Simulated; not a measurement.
## Angle-resolved view of the (100) face of bcc Ta (10-atom slab)

How far below the vacuum do the levels of the (100) face of bcc Ta (10-atom slab) lie, and where along the normal do they sit? Spin–orbit coupling is left out of the bands unless a step names it.

Program: an electronic-structure code. Level of theory: DFT, PBEsol, plane-wave PAW, default files, scalar-relativistic. Results are calculated unless marked as measured.

**1. The starting structure**

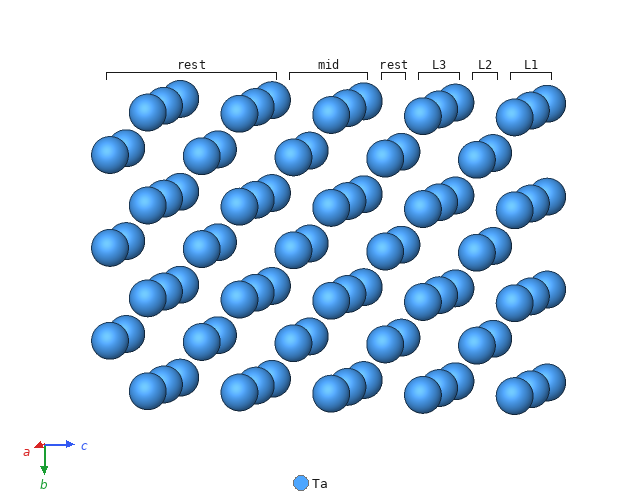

Start, viewed from the side, with the c axis across the page; tantalum blue. 2×3×1 cells are drawn. Some periodic images of atoms are drawn too.

The cell holds 10 atoms: 10 Ta. Cell: a = 3.303 Å, b = 3.303 Å, c = 27.862 Å, α = 90.0°, β = 90.0°, γ = 90.0°. It derives from Ta. How the cell was made: stoichiometric; both faces alike. Regions: L1, 1 atom (1 Ta); L2, 1 atom (1 Ta); L3, 1 atom (1 Ta); mid, 2 atoms (2 Ta); rest, 5 atoms (5 Ta). Vacuum lies along c.

**2. Relaxation**

Levels and vacuum steps follow bond lengths, so the atoms are relaxed first. 4 atoms are held to stand for the bulk.

input.yaml

```yaml
crystal:
  lattice:
    - [3.30256, 0.0, 0.0]
    - [0.0, 3.30256, 0.0]
    - [0.0, 0.0, 27.86152]
  atoms:
    - { symbol: Ta, position: [1.0, 1.0, 0.766703324] }
    - { symbol: Ta, position: [0.5, 0.5, 0.707435919] }
    - { symbol: Ta, position: [1.0, 1.0, 0.648168513] }
    - { symbol: Ta, position: [0.5, 0.5, 0.588901108] }
    - { symbol: Ta, position: [1.0, 1.0, 0.529633703] }
    - { symbol: Ta, position: [0.5, 0.5, 0.470366297] }
    - { symbol: Ta, position: [1.0, 1.0, 0.411098892] }
    - { symbol: Ta, position: [0.5, 0.5, 0.351831487] }
    - { symbol: Ta, position: [1.0, 1.0, 0.292564081] }
    - { symbol: Ta, position: [0.5, 0.5, 0.233296676] }
kpoints:
  mp_grid: { grid: [10, 10, 1] }
scf:
  occupations: { method: fermi_dirac, width: 0.05 }
  n_extra_bands: 10
hamiltonian:
  xc: pbesol
  pseudopotentials: { kind: paw }
output:
  forces: true
  write_potential: true
  volumetric_format: []
relax:
  f_tol: 0.03
  max_steps: 45
  constraints: [{ sites: [3, 4, 5, 6] }]
```

Started as:

```sh
$ dft run input.yaml --threads 4 --pin off --max-ram 12288MiB --backend cpu --events-out ev --progress --plain --runs-dir out
```

Numbers of over 12 decimals in the logs are rounded to 6 here.

The log of the run:

```text
scf.n_extra_bands = 10 over 65 filled bands (N_el = 130.0): the run solves 75 bands
Engine: dft, x86_64-unknown-linux-gnu
Pseudopotentials: kind: paw
Pseudopotential: Ta, paw, valence charge 13, recommended cutoff 420 eV (normal), Ta.paw
Functional definition: PBEsol
  exchange = pbesol_x
  correlation = pbesol_c
Crystal: 10 atoms, lattice volume = 303.883 Å³
Basis set: ecut = 420 eV, 6005 PW (Γ), exchange–correlation on 48×48×384 points (8 copies of the dense FFT grid, shifted against one another)
Bands: 75, of which v1, the nominal top of the filled ones, is band 65 counted from 1 (64 counted from 0)
Symmetry: 16 space group operations
Space group: P4/nmm (ITA 129), of the structure as read, at distance tolerance 6.7e-5 Å
k-points: 21 of 100
Non-local potential: Ta, projectors of the file, l = 0: 3, l = 1: 2, l = 2: 2, l = 3: 1
PAW form: soft (Blöchl's): semilocal exchange-correlation on the pseudo side does not see the compensation charge
PAW frozen core: Ta, regenerated for the run's functional, and the local potential with it (the file was generated under x = pbe(κ = 0.804, μ = 0.219515), c = pbe(β = 0.066725))
PAW one-centre angular grid: Ta, 590 points (default); XC on 64 Gauss nodes
Initial density: superposition of atomic densities (neutral atoms: chi_scale 0, normalization atom), corrected by the library's trained network
Initial wavefunctions: pseudopotential atomic-orbital guess
Functional: x = pbesol(κ = 0.804, μ = 0.123457), c = pbesol(β = 0.046)
SCF iter   1: F=—  HF=-98061.166071 eV  |F-HF|=—  |Δ(HF+E_count)|=         —  Δρ=1.29e-2  dr2=2.50e1  ethr=1.77e-3  ⟨swp⟩=9.3  Hψ=7199  notcnv=0  defer=5
preconditioner: auto → LDOS  [metal: Δε(μ)=0.024 eV  Ē_g=3.384 eV  σ=0.050 eV  W_gap=0.12  n_scr=72 (ndim 8)  ℏωp=15.1 eV  f_vac=0.341  D(μ)=9.98/eV (n_scr^D=72)  β→1.0]
SCF iter   2: F=—  HF=-98060.909443 eV  |F-HF|=—  |Δ(HF+E_count)|=   2.57e-1  Δρ=7.05e-3  dr2=2.91e0  ethr=1.77e-3  ⟨swp⟩=4.2  Hψ=2709  notcnv=0  defer=7
SCF iter   3: F=—  HF=-98060.821354 eV  |F-HF|=—  |Δ(HF+E_count)|=   8.81e-2  Δρ=1.53e-3  dr2=7.23e-2  ethr=1.77e-3  ⟨swp⟩=3.0  Hψ=1959  notcnv=0  defer=7
SCF iter   4: F=—  HF=-98060.822523 eV  |F-HF|=—  |Δ(HF+E_count)|=   1.17e-3  Δρ=4.19e-4  dr2=1.55e-3  ethr=5.56e-5  ⟨swp⟩=2.3  Hψ=2201  notcnv=0  defer=8
SCF iter   5: F=—  HF=-98060.822773 eV  |F-HF|=—  |Δ(HF+E_count)|=   2.50e-4  Δρ=1.82e-4  dr2=4.73e-4  ethr=1.19e-6  ⟨swp⟩=3.0  Hψ=2907  notcnv=0  defer=7
SCF iter   6: F=—  HF=-98060.822787 eV  |F-HF|=—  |Δ(HF+E_count)|=   1.36e-5  Δρ=5.57e-5  dr2=2.93e-5  ethr=3.64e-7  ⟨swp⟩=2.4  Hψ=2280  notcnv=0  defer=7
SCF iter   7: F=-98060.822782 eV  HF=-98060.822785 eV  |F-HF|=2.74e-6  |Δ(HF+E_count)|=   1.78e-6  Δρ=1.51e-5  dr2=3.63e-6  ethr=1.73e-8  ⟨swp⟩=14.4  Hψ=15616  notcnv=0
SCF 1 converged in 7 iterations: F = -98060.822782 eV  dr2 = 3.63e-6
  Residual-converged pass: ⟨swp⟩=1.1  Hψ=1662  notcnv=0  max |occ|·‖R‖ = 7.1e-9 eV (tolerance 1.0e-8 eV)  dr2=3.63e-6  dr2_onsite=1.34e-8  max |Δocc| = 8.6e-10
  greatest PAW one-centre occupation: 1.000 electrons in one spin orbital (limit 2), on the Ta atom at site 5 (counted from 0), in its partial waves of l = 0
relax step   1: F+E_penalty+E_count = -98060.82278217 eV  Δ(F+E_penalty+E_count) = +0.000e0 eV  max|allowed force component| = 1.599e0 eV/Å  Δτ_max = 0.0000 Å  (7 SCF iters, dr2 threshold 2.25e-5 eV, accepted)
Initial density: handed on by an earlier stage of this run
Initial wavefunctions: those handed on with the density
SCF iter   1: F=—  HF=-98061.640432 eV  |F-HF|=—  |Δ(HF+E_count)|=         —  Δρ=1.79e-2  dr2=1.03e1  ethr=3.10e-3  ⟨swp⟩=7.0  Hψ=4111  notcnv=0  defer=5
preconditioner: auto → LDOS  [metal: Δε(μ)=0.007 eV  Ē_g=3.420 eV  σ=0.050 eV  W_gap=0.03  n_scr=72 (ndim 8)  ℏωp=15.1 eV  f_vac=0.356  D(μ)=13.15/eV (n_scr^D=128)  β→1.0]
SCF iter   2: F=—  HF=-98061.209820 eV  |F-HF|=—  |Δ(HF+E_count)|=   4.31e-1  Δρ=6.74e-3  dr2=8.63e-1  ethr=3.10e-3  ⟨swp⟩=3.6  Hψ=2511  notcnv=0  defer=8
SCF iter   3: F=—  HF=-98061.182558 eV  |F-HF|=—  |Δ(HF+E_count)|=   2.73e-2  Δρ=3.93e-3  dr2=2.00e-1  ethr=6.64e-4  ⟨swp⟩=3.9  Hψ=3089  notcnv=0  defer=7
SCF iter   4: F=—  HF=-98061.157801 eV  |F-HF|=—  |Δ(HF+E_count)|=   2.48e-2  Δρ=6.24e-4  dr2=1.22e-2  ethr=1.54e-4  ⟨swp⟩=3.4  Hψ=3044  notcnv=0  defer=8
SCF iter   5: F=—  HF=-98061.157723 eV  |F-HF|=—  |Δ(HF+E_count)|=   7.80e-5  Δρ=1.71e-4  dr2=2.93e-4  ethr=9.41e-6  ⟨swp⟩=2.1  Hψ=2034  notcnv=0  defer=8
SCF iter   6: F=-98061.157689 eV  HF=-98061.157707 eV  |F-HF|=1.82e-5  |Δ(HF+E_count)|=   1.63e-5  Δρ=6.85e-5  dr2=3.56e-5  ethr=7.69e-8  ⟨swp⟩=13.0  Hψ=16351  notcnv=0
SCF 2 converged in 6 iterations: F = -98061.157689 eV  dr2 = 3.56e-5
  greatest PAW one-centre occupation: 1.000 electrons in one spin orbital (limit 2), on the Ta atom at site 8 (counted from 0), in its partial waves of l = 0
relax step   2: F+E_penalty+E_count = -98061.15768857 eV  Δ(F+E_penalty+E_count) = -3.349e-1 eV  max|allowed force component| = 8.498e-1 eV/Å  Δτ_max = 0.1949 Å  (6 SCF iters, dr2 threshold 1.00e-4 eV, accepted)
SCF iter   1: F=—  HF=-98061.735031 eV  |F-HF|=—  |Δ(HF+E_count)|=         —  Δρ=1.92e-2  dr2=2.00e1  ethr=3.10e-3  ⟨swp⟩=6.8  Hψ=4194  notcnv=0  defer=1
preconditioner: auto → LDOS  [metal: Δε(μ)=0.020 eV  Ē_g=3.562 eV  σ=0.050 eV  W_gap=0.10  n_scr=72 (ndim 8)  ℏωp=15.1 eV  f_vac=0.368  D(μ)=10.65/eV (n_scr^D=82)  β→1.0]
SCF iter   2: F=—  HF=-98061.333463 eV  |F-HF|=—  |Δ(HF+E_count)|=   4.02e-1  Δρ=9.83e-3  dr2=2.98e0  ethr=3.10e-3  ⟨swp⟩=3.5  Hψ=2539  notcnv=0  defer=11
SCF iter   3: F=—  HF=-98061.205210 eV  |F-HF|=—  |Δ(HF+E_count)|=   1.28e-1  Δρ=3.58e-3  dr2=5.33e-1  ethr=2.30e-3  ⟨swp⟩=2.7  Hψ=2040  notcnv=0  defer=11
SCF iter   4: F=—  HF=-98061.187621 eV  |F-HF|=—  |Δ(HF+E_count)|=   1.76e-2  Δρ=6.64e-4  dr2=6.44e-3  ethr=4.10e-4  ⟨swp⟩=2.2  Hψ=2184  notcnv=0  defer=10
SCF iter   5: F=—  HF=-98061.187003 eV  |F-HF|=—  |Δ(HF+E_count)|=   6.18e-4  Δρ=2.43e-4  dr2=6.14e-4  ethr=4.95e-6  ⟨swp⟩=2.3  Hψ=2532  notcnv=0  defer=10
SCF iter   6: F=—  HF=-98061.186932 eV  |F-HF|=—  |Δ(HF+E_count)|=   7.17e-5  Δρ=6.67e-5  dr2=5.85e-5  ethr=4.72e-7  ⟨swp⟩=2.3  Hψ=2593  notcnv=0  defer=10
SCF iter   7: F=-98061.186932 eV  HF=-98061.186933 eV  |F-HF|=1.41e-6  |Δ(HF+E_count)|=   1.67e-6  Δρ=2.38e-5  dr2=5.41e-6  ethr=3.47e-8  ⟨swp⟩=14.8  Hψ=17134  notcnv=0
SCF 3 converged in 7 iterations: F = -98061.186932 eV  dr2 = 5.41e-6
  Residual-converged pass: ⟨swp⟩=1.0  Hψ=1660  notcnv=0  max |occ|·‖R‖ = 7.0e-9 eV (tolerance 1.0e-8 eV)  dr2=5.41e-6  dr2_onsite=2.34e-8  max |Δocc| = 2.5e-9
relax step   3: F+E_penalty+E_count = -98061.18693187 eV  Δ(F+E_penalty+E_count) = -2.924e-2 eV  max|allowed force component| = 3.711e-1 eV/Å  Δτ_max = 0.1914 Å  (7 SCF iters, dr2 threshold 4.51e-5 eV, accepted)
SCF iter   1: F=—  HF=-98061.358848 eV  |F-HF|=—  |Δ(HF+E_count)|=         —  Δρ=1.03e-2  dr2=4.39e0  ethr=3.10e-3  ⟨swp⟩=4.7  Hψ=3190  notcnv=0  defer=6
preconditioner: auto → LDOS  [metal: Δε(μ)=0.016 eV  Ē_g=3.337 eV  σ=0.050 eV  W_gap=0.08  n_scr=72 (ndim 8)  ℏωp=15.1 eV  f_vac=0.355  D(μ)=13.26/eV (n_scr^D=128)  β→1.0]
SCF iter   2: F=—  HF=-98061.259846 eV  |F-HF|=—  |Δ(HF+E_count)|=   9.90e-2  Δρ=4.86e-3  dr2=3.58e-1  ethr=3.10e-3  ⟨swp⟩=2.0  Hψ=1859  notcnv=0  defer=4
SCF iter   3: F=—  HF=-98061.232262 eV  |F-HF|=—  |Δ(HF+E_count)|=   2.76e-2  Δρ=1.81e-3  dr2=1.38e-1  ethr=2.75e-4  ⟨swp⟩=3.4  Hψ=2348  notcnv=0  defer=4
SCF iter   4: F=—  HF=-98061.228713 eV  |F-HF|=—  |Δ(HF+E_count)|=   3.55e-3  Δρ=4.92e-4  dr2=8.62e-3  ethr=1.06e-4  ⟨swp⟩=2.0  Hψ=1705  notcnv=0  defer=4
SCF iter   5: F=—  HF=-98061.228367 eV  |F-HF|=—  |Δ(HF+E_count)|=   3.46e-4  Δρ=1.43e-4  dr2=2.96e-4  ethr=6.63e-6  ⟨swp⟩=2.0  Hψ=2068  notcnv=0  defer=4
SCF iter   6: F=—  HF=-98061.228344 eV  |F-HF|=—  |Δ(HF+E_count)|=   2.28e-5  Δρ=4.20e-5  dr2=2.80e-5  ethr=2.28e-7  ⟨swp⟩=2.0  Hψ=2743  notcnv=0  defer=4
SCF iter   7: F=-98061.228343 eV  HF=-98061.228345 eV  |F-HF|=2.54e-6  |Δ(HF+E_count)|=   8.49e-7  Δρ=1.59e-5  dr2=3.29e-6  ethr=2.02e-8  ⟨swp⟩=13.9  Hψ=15066  notcnv=0
SCF 4 converged in 7 iterations: F = -98061.228343 eV  dr2 = 3.29e-6
  Residual-converged pass: ⟨swp⟩=1.1  Hψ=1661  notcnv=0  max |occ|·‖R‖ = 7.1e-9 eV (tolerance 1.0e-8 eV)  dr2=3.29e-6  dr2_onsite=2.75e-8  max |Δocc| = 1.6e-9
relax step   4: F+E_penalty+E_count = -98061.22834270 eV  Δ(F+E_penalty+E_count) = -4.141e-2 eV  max|allowed force component| = 6.490e-2 eV/Å  Δτ_max = 0.0984 Å  (7 SCF iters, dr2 threshold 2.63e-5 eV, accepted)
SCF iter   1: F=—  HF=-98061.228911 eV  |F-HF|=—  |Δ(HF+E_count)|=         —  Δρ=5.64e-4  dr2=6.13e-3  ethr=9.65e-5  ⟨swp⟩=2.1  Hψ=2144  notcnv=0  defer=4
preconditioner: auto → LDOS  [metal: Δε(μ)=0.018 eV  Ē_g=3.395 eV  σ=0.050 eV  W_gap=0.09  n_scr=72 (ndim 8)  ℏωp=15.1 eV  f_vac=0.357  D(μ)=12.74/eV (n_scr^D=112)  β→1.0]
SCF iter   2: F=—  HF=-98061.228671 eV  |F-HF|=—  |Δ(HF+E_count)|=   2.40e-4  Δρ=3.02e-4  dr2=2.43e-3  ethr=4.72e-6  ⟨swp⟩=2.0  Hψ=2172  notcnv=0  defer=4
SCF iter   3: F=—  HF=-98061.228570 eV  |F-HF|=—  |Δ(HF+E_count)|=   1.01e-4  Δρ=8.79e-5  dr2=1.65e-4  ethr=1.87e-6  ⟨swp⟩=2.0  Hψ=1867  notcnv=0  defer=4
SCF iter   4: F=—  HF=-98061.228560 eV  |F-HF|=—  |Δ(HF+E_count)|=   9.50e-6  Δρ=2.19e-5  dr2=1.23e-5  ethr=1.27e-7  ⟨swp⟩=2.0  Hψ=2670  notcnv=0  defer=4
SCF iter   5: F=—  HF=-98061.228899 eV  |F-HF|=—  |Δ(HF+E_count)|=   3.39e-4  Δρ=5.61e-6  dr2=6.83e-7  ethr=9.47e-9  ⟨swp⟩=1.8  Hψ=1753  notcnv=0  defer=4
SCF iter   6: F=-98061.228899 eV  HF=-98061.228899 eV  |F-HF|=1.16e-10  |Δ(HF+E_count)|=   6.68e-9  Δρ=1.74e-6  dr2=2.20e-8  ethr=7.69e-11  ⟨swp⟩=12.0  Hψ=12852  notcnv=0
SCF 5 converged in 6 iterations: F = -98061.228899 eV  dr2 = 2.20e-8
relax step   5: F+E_penalty+E_count = -98061.22889874 eV  Δ(F+E_penalty+E_count) = -5.560e-4 eV  max|allowed force component| = 6.916e-3 eV/Å  Δτ_max = 0.0073 Å  (6 SCF iters, accepted)
NSCF: frozen V_eff on 21 k-points
the band table was solved once a step of the walk had ended and its energy, with any forces and stress, was formed, with the checks that follow a solve (7615 applications of the Hamiltonian). They found nothing against the state; the energy, forces and stress were not computed again (output.eigenvalues in the input reference)
WARN: The output density's exchange-correlation potential varies sharply where the density is thin. Do not read a vacuum level from v_tot or v_xc, or from such a field of the output density. On a cell that repeats whose density bears no net charge and no dipole along the vacuum's axis use v_es (v_loc + v_h of the components); under efield.dipole_correction with no amplitude use v_es + v_field, which holds any externa [...]
SCF converged after 6 iterations
Free energy (F): -98061.228899 eV
Harris-Foulkes:  -98061.228899 eV  (|F-HF|=1.16e-10)
Internal energy: -98061.127648 eV  (E = F + TS)
E sigma→0 (E₀):  -98061.178273 eV
Entropy (-TS):   -0.101251 eV (-10.125 meV/atom)
Fermi energy:    9.553688 eV
--- Per-component energies (eV) ---
  E_band       = -2231.334847
  E_kinetic    = 3657.060412
  E_local      = -118772.300060  (includes V_loc(G=0)·N_el)
  E_nonlocal   = 177.456757
  E_hartree    = 57945.077657
  E_xc         = -2165.463931
  E_vxc        = -2032.361914  (∫ρ·V_xc dr)
  E_paw        = -82725.470774  (= ΣΔE_a)
  E_vpaw       = -1151.314239  (= ΣTr[D̂ρ^β])
  E_aug_tail   = 0.001438  (compensation charges beyond the density's cutoff)
  E_ewald      = 43820.374388
  E_core_change = 2.136465  (= ΣΔE_core)
  E_smearing   = -0.101251  (= −TS)
  E_closure    = 0.000000  (closes the sum)
  Σ components = -98061.228899   (vs F -98061.228899, Δ=0.00e0)
--- Forces (eV/Å), atoms counted from 1 ---
  atom   1  Ta     0.00000000     0.00000000    -0.00679247
  atom   2  Ta    -0.00000000    -0.00000000     0.00691623
  atom   3  Ta    -0.00000000    -0.00000000    -0.00348745
  atom   4  Ta    -0.00000000    -0.00000000    -0.22641155
  atom   5  Ta     0.00000000    -0.00000000     0.08073220
  atom   6  Ta     0.00000000    -0.00000000    -0.08073220
  atom   7  Ta    -0.00000000    -0.00000000     0.22641155
  atom   8  Ta    -0.00000000    -0.00000000     0.00348745
  atom   9  Ta     0.00000000     0.00000000    -0.00691623
  atom  10  Ta     0.00000000     0.00000000     0.00679247
  max |Σ_I F_I| component: 4.08e-17 eV/Å
--- Band table (eV; the first three rows and the last of 21) ---
  k-point 0: bands = [... 61 lower, 10.1315, 10.1979, 10.1979, 10.2353, 10.2353, 10.3185, 10.3185, 10.3710, ... 6 higher]
  k-point 1: bands = [... 61 lower, 9.7737, 9.9312, 9.9999, 10.0109, 10.1554, 10.2704, 10.5357, 10.5515, ... 6 higher]
  k-point 2: bands = [... 61 lower, 9.2323, 9.6039, 9.6268, 9.7149, 9.9466, 10.1370, 10.2521, 10.5818, ... 6 higher]
  k-point 20: bands = [... 61 lower, 8.5447, 9.0747, 9.0747, 9.8297, 9.8297, 10.6699, 10.6699, 11.8053, ... 6 higher]
--- Relaxed structure (5 steps of the walk, 5 accepted, 0 SCFs on fresh bases) ---
  F+E_penalty+E_count = -98061.22889874 eV   max|allowed force component| = 6.916e-3 eV/Å
  atoms:
    - { symbol: Ta, position: [1.000000, 1.000000, 0.758213] }
    - { symbol: Ta, position: [0.500000, 0.500000, 0.707203] }
    - { symbol: Ta, position: [1.000000, 1.000000, 0.648795] }
    - { symbol: Ta, position: [0.500000, 0.500000, 0.588901] }
    - { symbol: Ta, position: [1.000000, 1.000000, 0.529634] }
    - { symbol: Ta, position: [0.500000, 0.500000, 0.470366297] }
    - { symbol: Ta, position: [1.000000, 1.000000, 0.411099] }
    - { symbol: Ta, position: [0.500000, 0.500000, 0.351205] }
    - { symbol: Ta, position: [1.000000, 1.000000, 0.292797] }
    - { symbol: Ta, position: [0.500000, 0.500000, 0.241787] }
```

Run time: 1.7 min. Hardware: 4 threads of AMD EPYC (Zen 3), shared host; peak memory 1 GiB.

The steps of the relaxation:

```tsv
step	energy less that of the first step (eV)	largest force component (eV/Å)
1	0.0000	1.5994
2	-0.3349	0.8498
3	-0.3641	0.3711
4	-0.4056	0.0649
5	-0.4061	0.0069
```

The run keeps the 16 symmetry operations that it works with, so distortions that break them were not tested.

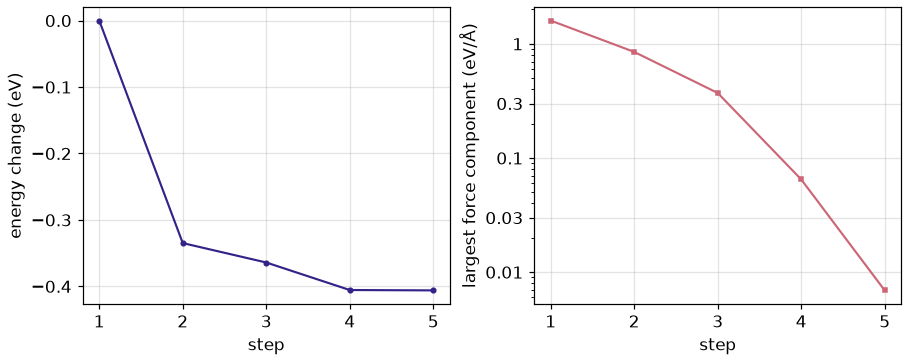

Energy and largest force along the relaxation.

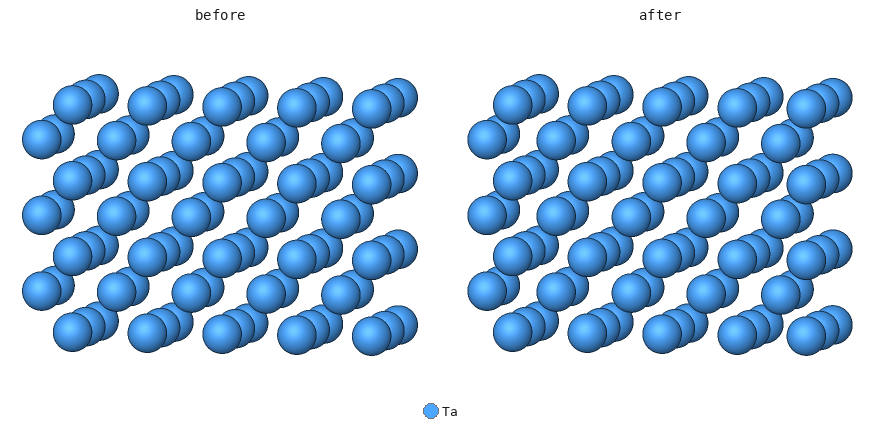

The structure before and after the relaxation, drawn at the same scale.

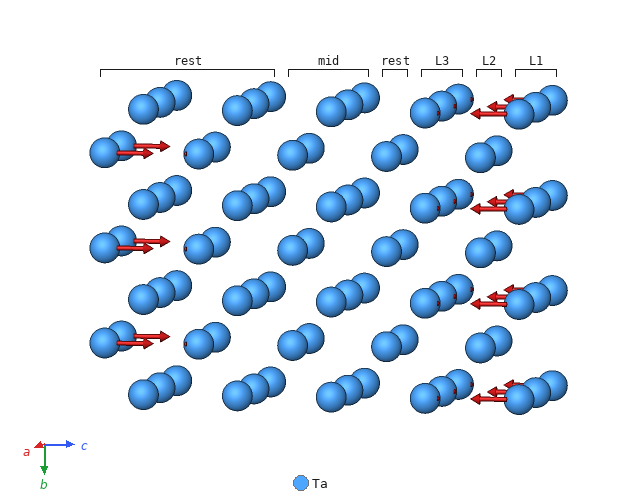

Displacements in the relaxation, exaggerated; the longest in the cell stands for 0.24 Å. 2×3×1 cells are drawn. Some periodic images of atoms are drawn too.

The atoms that moved most (Å):

```tsv
atom	dx	dy	dz	length
Ta10	0.000	0.000	0.237	0.237
Ta1	0.000	0.000	-0.237	0.237
Ta8	0.000	0.000	-0.017	0.017
Ta3	0.000	0.000	0.017	0.017
Ta9	0.000	0.000	0.006	0.006
Ta2	0.000	0.000	-0.006	0.006
```

Numbers from this step:

| Property | Result |
| --- | --- |
| free energy | -98061.2289 eV |
| energy at zero smearing | -98061.1783 eV |
| smearing term TS | 0.1013 eV |
| Fermi energy | 9.554 eV |
| symmetry operations | 16 |
| work function, upper face | 3.865 eV |
| work function, lower face | 3.865 eV |

The relaxation ends 41 meV an atom lower, with a largest force component of 0.0069 eV/Å on the free atoms.

(Part 1 of 2 ends here.)

[Logs are printed without paths, hosts, clocks, repeated set-up lines and the standing remarks that a program may print on its own settings, such as how far it seeks lower states.]

[Hosts, paths, dates, database ids (printed as entryN), source tags and the programs' standing remarks are cut or masked in the printed files.]

[Maps of the electrostatic potential energy from the program leave out the sawtooth potential of an applied field or a dipole correction, so their vacuum need not be flat; work functions include it.]
